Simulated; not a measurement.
# C2 (triplet): correlated methods under varied settings at distance C1–C2 = 2.418 Å

Aim: run C2 (triplet) at one geometry under a spread of methods and options, and see what each costs and gives.

Program: an electronic-structure code, Gaussian basis. Level of theory: the settings change from run to run. These are calculated values, not measurements.

21 further runs of the same task are left out: 1 for a known fault of the program, 15 that didn't finish, 5 set aside as unsound or not needed.

## 1. The system

The geometry derives from a PBE0/def2-TZVP stationary point (not a proven minimum). One bond is set to the value named and the two fragments are kept rigid.

2 atoms, charge 0, spin multiplicity 3.

Atoms are counted from 1 here; the program's logs count them from 0.

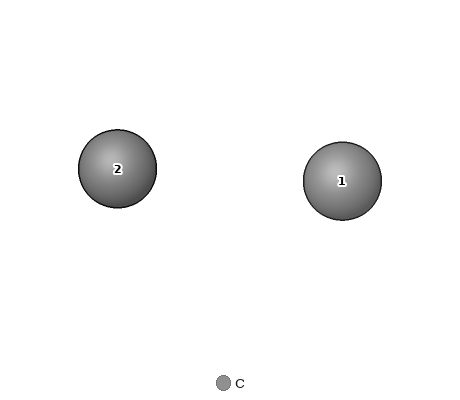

The structure; carbon grey; atoms are numbered from 1 in the order of the file.

## 2. HF/6-31G

in.yaml

```yaml
crystal:
  periodic: [false, false, false]
  atoms:
    - {symbol: C, position_ang: [0.000000, 0.000000, 0.000000]}
    - {symbol: C, position_ang: [0.000000, 0.000000, 2.418000]}
basis:
  gaussian: {orbitals: 6-31G}
magnetization: {spin_polarized: false, initial_magnetization: 2}
hamiltonian: {xc: hf}
output: {orbitals: {seedname: orbitals}}
```

Started as:

```bash
$ dft run in.yaml --threads 1 --pin off --events-out ev --progress --plain --max-ram 2393MiB
```

The log of the run:

```text
Functional definition: HF
  name "HF"
  cite "Fock, Z. Phys. 61, 126 (1930) doi:10.1007/BF01340294"
  parent pbe
  exchange = exact_x
  correlation = 0
254 factors; integrals over basis functions are off by at most 1.4e-4 eV
mean field evaluation 1: about -2045.6979 eV, gradient 4.8e0 eV
mean field evaluation 2: about -2045.6977 eV, gradient 4.8e0 eV
mean field evaluation 4: about -2045.8532 eV, gradient 4.1e-1 eV
mean field evaluation 8: about -2045.8541 eV, gradient 1.2e-3 eV
mean field evaluation 16: about -2046.3570 eV, gradient 3.2e0 eV
mean field evaluation 32: about -2048.4281 eV, gradient 1.0e-1 eV
mean field evaluation 64: about -2048.1520 eV, gradient 1.0e0 eV
mean field evaluation 96: about -2047.3717 eV, gradient 8.7e-1 eV
mean field evaluation 128: about -2040.4199 eV, gradient 3.4e0 eV
mean field evaluation 160: about -2047.0469 eV, gradient 1.8e-1 eV
mean field evaluation 192: about -2045.8541 eV, gradient 4.7e-4 eV
mean field -2048.42824807 eV, -75.2783496421 hartree, gradient 4.2e-6 eV, S^2 2.000000; 8 other end points of the search recorded, 0 dependent functions left out
reference -2048.42824807 eV, -75.2783496421 hartree; 7, 5 occupied and 11, 13 virtual orbitals, 254 factors
Total energy: -2048.42824807 eV, -75.2783496421 hartree
```

Wall time 0.18 s (1 thread of Arm Neoverse V2, shared host).

## 3. BCCD(T)/def2-mTZVP

in.yaml

```yaml
crystal:
  periodic: [false, false, false]
  atoms:
    - {symbol: C, position_ang: [0.000000, 0.000000, 0.000000]}
    - {symbol: C, position_ang: [0.000000, 0.000000, 2.418000]}
basis:
  gaussian: {orbitals: def2-mTZVP}
magnetization: {spin_polarized: true, initial_magnetization: 2}
hamiltonian: {xc: {name: B3LYP}}
correlation: {method: bccd_t, electrons: outside_noble_gas}
scf: {lower_state_search: full}
```

The command is unchanged.

The log of the run (excerpt; [...] marks lines left out):

```text
Functional definition: B3LYP
  name "B3LYP"
  cite "Stephens, Devlin, Chabalowski & Frisch, J. Phys. Chem. 98, 11623 (1994) doi:10.1021/j100096a001"
  cite "Becke, Phys. Rev. A 38, 3098 (1988) doi:10.1103/PhysRevA.38.3098"
  cite "Lee, Yang & Parr, Phys. Rev. B 37, 785 (1988) doi:10.1103/PhysRevB.37.785"
  cite "Vosko, Wilk & Nusair, Can. J. Phys. 58, 1200 (1980) doi:10.1139/p80-159"
[...]
346 factors; integrals over basis functions are off by at most 4.6e-4 eV
[...]
mean field -2060.92371071 eV, -75.7375494242 hartree, gradient 5.3e-6 eV, S^2 2.921556; 35 other end points of the search recorded, 0 dependent functions left out
2 core orbitals not correlated: weight in the atoms' cores, before any rotation towards them, 1.000 or more for the frozen orbitals, at most 0.000 for the correlated occupied ones
reference -2049.12876587 eV, -75.3040931965 hartree; 5, 3 occupied and 31, 33 virtual orbitals, 346 factors
second order -4.76345543 eV of doubles, -0.47811141 eV of singles
cycle   1  -5.25546484 eV  change   -7.6e-1 eV  update   9.5e-2
[...]
cycle  29  -6.04219015 eV  change   -2.5e-7 eV  update   1.5e-6
perturbative correction -0.27249935 eV, -0.0100141664 hartree
WARN: the results are in doubt because among natural orbitals full CI differs from the method by -0.250 eV
Total energy: -2055.44345537 eV, -75.5361537554 hartree
In doubt: among natural orbitals full CI differs from the method by -0.250 eV
```

Wall time 13 s (1 thread of Arm Neoverse V2, shared host).

From the report: ⟨S²⟩ of the determinant 2.922 (pure triplet: 2.00); correlation -6.3147 eV; largest double amplitude 0.18. The determinant is far from a pure spin state, so its energy mixes those of several spin states (harmless only where they are near-degenerate, as at dissociation). The program marks this result as in doubt; its last lines say why.

## 4. CCSDT(Q)/B on ROHF/6-31G

in.yaml

```yaml
crystal:
  periodic: [false, false, false]
  atoms:
    - {symbol: C, position_ang: [0.000000, 0.000000, 0.000000]}
    - {symbol: C, position_ang: [0.000000, 0.000000, 2.418000]}
basis:
  gaussian: {orbitals: 6-31G}
magnetization: {spin_polarized: false, initial_magnetization: 2}
correlation: {method: ccsdt_q_b, electrons: outside_noble_gas, diis_vectors: 12}
output: {forces: true}
```

The command is unchanged.

The log of the run (excerpt; [...] marks lines left out):

```text
Functional definition: HF
  name "HF"
  cite "Fock, Z. Phys. 61, 126 (1930) doi:10.1007/BF01340294"
  parent pbe
[...]
401 factors; integrals over basis functions are off by at most 4.9e-8 eV
[...]
mean field -2048.42832142 eV, -75.2783523375 hartree, gradient 9.6e-7 eV, S^2 2.000000; 28 other end points of the search recorded, 0 dependent functions left out
[...]
determinant -2048.42832142 eV, -75.2783523375 hartree, with singles and doubles -2051.46308898 eV, -75.3898779883 hartree
determinant -2048.41895407 eV, -75.2780080940 hartree, with singles and doubles -2052.71158376 eV, -75.4357593253 hartree
determinant -2048.28756150 eV, -75.2731795058 hartree, with singles and doubles -2052.49351320 eV, -75.4277453800 hartree
determinant -2048.22814291 eV, -75.2709959129 hartree, with singles and doubles -2051.25762439 eV, -75.3823273039 hartree
[...]
unrestricted determinant -2049.93327519 eV, -75.3336583687 hartree, S^2 2.9995
2 core orbitals not correlated: weight in the atoms' cores, before any rotation towards them, 1.000 or more for the frozen orbitals, at most 0.000 for the correlated occupied ones
reference -2048.41895407 eV, -75.2780080940 hartree; 5, 3 occupied and 11, 13 virtual orbitals, 401 factors
second order -2.85604159 eV of doubles, -0.01494386 eV of singles
cycle   1  -3.44928867 eV  change   -7.5e-1 eV  update   1.1e-1
[...]
cycle  44  -4.64686966 eV  change   -8.3e-8 eV  update   9.6e-8
perturbative correction -0.06669152 eV, -0.0024508680 hartree
WARN: these amplitudes may be one of several solutions (largest doubles amplitude 0.34, level shift 1.19 eV)
[...]
Total energy: -2053.13251525 eV, -75.4512282723 hartree
Atom 0 at     0.000000     0.000000     0.000000 Å, force     0.000000     0.000000     2.183453 eV/Å
Atom 1 at     0.000000     0.000000     2.418000 Å, force    -0.000000    -0.000000    -2.183453 eV/Å
Dipole moment:    -0.000000     0.000000    -0.000000 e Å
```

Run time: 12 s. Hardware: 1 thread of Arm Neoverse V2, shared host.

From the report: correlation -4.7136 eV; T1 0.092; largest double amplitude 0.34. The report flags that the cluster equations may have other roots.

## 5. NEVPT2(2,10)/6-31++G**

in.yaml

```yaml
crystal:
  periodic: [false, false, false]
  atoms:
    - {symbol: C, position_ang: [0.000000, 0.000000, 0.000000]}
    - {symbol: C, position_ang: [0.000000, 0.000000, 2.418000]}
basis:
  gaussian: {orbitals: "6-31++G**"}
magnetization: {spin_polarized: false, initial_magnetization: 2}
correlation: {method: sc_nevpt2, electrons: outside_noble_gas, active_space: {window: {electrons: 2, orbitals: 10}, states: [{multiplicity: 3, weights: [1, 1]}]}}
```

The command is unchanged.

The log of the run (excerpt; [...] marks lines left out):

```text
Functional definition: HF
  name "HF"
  cite "Fock, Z. Phys. 61, 126 (1930) doi:10.1007/BF01340294"
  parent pbe
[...]
605 factors; integrals over basis functions are off by at most 1.3e-7 eV
[...]
mean field -2048.67449379 eV, -75.2873990053 hartree, gradient 1.3e-6 eV, S^2 2.000000; 23 other end points of the search recorded, 0 dependent functions left out
reference -2048.53483772 eV, -75.2822667395 hartree; 7, 5 occupied and 31, 33 virtual orbitals, 605 factors
state -2048.79930196 eV, -75.2919856209 hartree
state -2048.54991206 eV, -75.2828207113 hartree
state -2048.79930196 eV, -75.2919856209 hartree; corrected -2053.57234295 eV, -75.4673916420 hartree
state -2048.54991206 eV, -75.2828207113 hartree; corrected -2053.18483044 eV, -75.4531508199 hartree
state -2048.79886015 eV, -75.2919693846 hartree
state -2048.55033801 eV, -75.2828363646 hartree
state -2048.79886015 eV, -75.2919693846 hartree; corrected -2053.49239446 eV, -75.4644535893 hartree
state -2048.55033801 eV, -75.2828363646 hartree; corrected -2053.10155977 eV, -75.4500906792 hartree
state -2048.79930196 eV, -75.2919856209 hartree; corrected -2053.57234295 eV, -75.4673916420 hartree
state -2048.54991206 eV, -75.2828207113 hartree; corrected -2053.18483044 eV, -75.4531508199 hartree
the orbitals are reached from a further start. From the first start the search ends at -2048.67459908 eV, -75.2874028746 hartree
WARN: 6 active orbitals are nearly empty or full. The corrections depend on them more than the energy does, and are more stable in an active space without them
Total energy: -2053.37858669 eV, -75.4602712309 hartree
```

Wall time 30 s (1 thread of Arm Neoverse V2, shared host).

From the report: 18 determinants; active occupations (of the averaged states) 0.59, 0.59, 0.41, 0.41, 0.00, 0.00, 0.00, 0.00, 0.00, 0.00. The report marks this result as in doubt.

## 6. CCSD(T) on UHF/cc-pVTZ-DK

in.yaml

```yaml
crystal:
  periodic: [false, false, false]
  atoms:
    - {symbol: C, position_ang: [0.000000, 0.000000, 0.000000]}
    - {symbol: C, position_ang: [0.000000, 0.000000, 2.418000]}
basis:
  gaussian: {orbitals: cc-pVTZ-DK}
magnetization: {spin_polarized: true, initial_magnetization: 2}
correlation: {method: ccsd_t, electrons: outside_noble_gas}
scf: {lower_state_search: full}
```

Launched as before.

The log of the run (excerpt; [...] marks lines left out):

```text
Functional definition: HF
  name "HF"
  cite "Fock, Z. Phys. 61, 126 (1930) doi:10.1007/BF01340294"
  parent pbe
[...]
348 factors; integrals over basis functions are off by at most 1.3e-3 eV
[...]
mean field -2051.66294648 eV, -75.3972226162 hartree, gradient 5.4e-6 eV, S^2 3.017563; 48 other end points of the search recorded, 0 dependent functions left out
determinant -2051.66294648 eV, -75.3972226162 hartree, with singles and doubles -2056.91735719 eV, -75.5903186481 hartree
determinant -2051.54968096 eV, -75.3930601850 hartree, with singles and doubles -2056.79200734 eV, -75.5857121262 hartree
determinant -2051.46281406 eV, -75.3898678852 hartree, with singles and doubles -2056.62483997 eV, -75.5795688385 hartree
determinant -2051.44484983 eV, -75.3892077121 hartree, with singles and doubles -2056.54101341 eV, -75.5764882691 hartree
[...]
determinant -2050.02706901 eV, -75.3371052279 hartree, with singles and doubles -2056.70395133 eV, -75.5824761275 hartree
determinant -2049.66861554 eV, -75.3239323059 hartree, with singles and doubles -2056.62452771 eV, -75.5795573631 hartree
2 core orbitals not correlated: weight in the atoms' cores, before any rotation towards them, 1.000 or more for the frozen orbitals, at most 0.000 for the correlated occupied ones
reference -2050.15744435 eV, -75.3418964333 hartree; 5, 3 occupied and 53, 55 virtual orbitals, 348 factors
second order -5.29007468 eV of doubles, -0.00000000 eV of singles
cycle   1  -6.01134363 eV  change   -8.2e-1 eV  update   1.1e-1
[...]
cycle  20  -6.76493273 eV  change    1.9e-6 eV  update   2.0e-6
perturbative correction -0.46976047 eV, -0.0172633790 hartree
WARN: the results are in doubt because among natural orbitals full CI differs from the method by -0.088 eV
Total energy: -2057.39213755 eV, -75.6077665045 hartree
Relativity: scalar
In doubt: among natural orbitals full CI differs from the method by -0.088 eV
```

Run time: 34 s. Hardware: 1 thread of Arm Neoverse V2, shared host.

From the report: ⟨S²⟩ of the determinant 2.019 (pure triplet: 2.00); correlation -7.2347 eV; T1 0.049; largest double amplitude 0.28. The program marks this result as in doubt; its last lines say why.

## 7. The runs in one table

Where basis and cores are those of an earlier FCI/6-31G run (-2053.1825 eV), and the state is the same kind, the miss against it is given. † marks a result that the program doubts.

| level | correlated | functions | energy (eV) | from FCI (meV) | time |
| --- | --- | --- | --- | --- | --- |
| HF/6-31G |  | 18 | -2048.4282 | 4754.3 | 0.18 s |
| BCCD(T)/def2-mTZVP (on B3LYP orbitals) † | outside noble gas | 38 | -2055.4435 |  | 13 s |
| CCSDT(Q)/B on ROHF/6-31G † | outside noble gas | 18 | -2053.1325 | 50.0 | 12 s |
| NEVPT2(2,10)/6-31++G** (mean of several states) † | outside noble gas | 38 | -2053.3786 |  | 30 s |
| CCSD(T) on UHF/cc-pVTZ-DK † | outside noble gas | 60 | -2057.3921 |  | 34 s |

## 8. What came out

| quantity | value |
| --- | --- |
| runs | 5 |
| quickest | HF/6-31G, 0.18 s |
| slowest | CCSD(T) on UHF/cc-pVTZ-DK †, 34 s |

What this shows: Total energies in different bases, with other cores or another treatment of relativity can't be set against each other. CCSD(T) on UHF/cc-pVTZ-DK † took 186 times as long as HF/6-31G; the jobs differ in more than the method. Hartree-Fock, CASSCF and CASCI lack dynamic correlation by design.
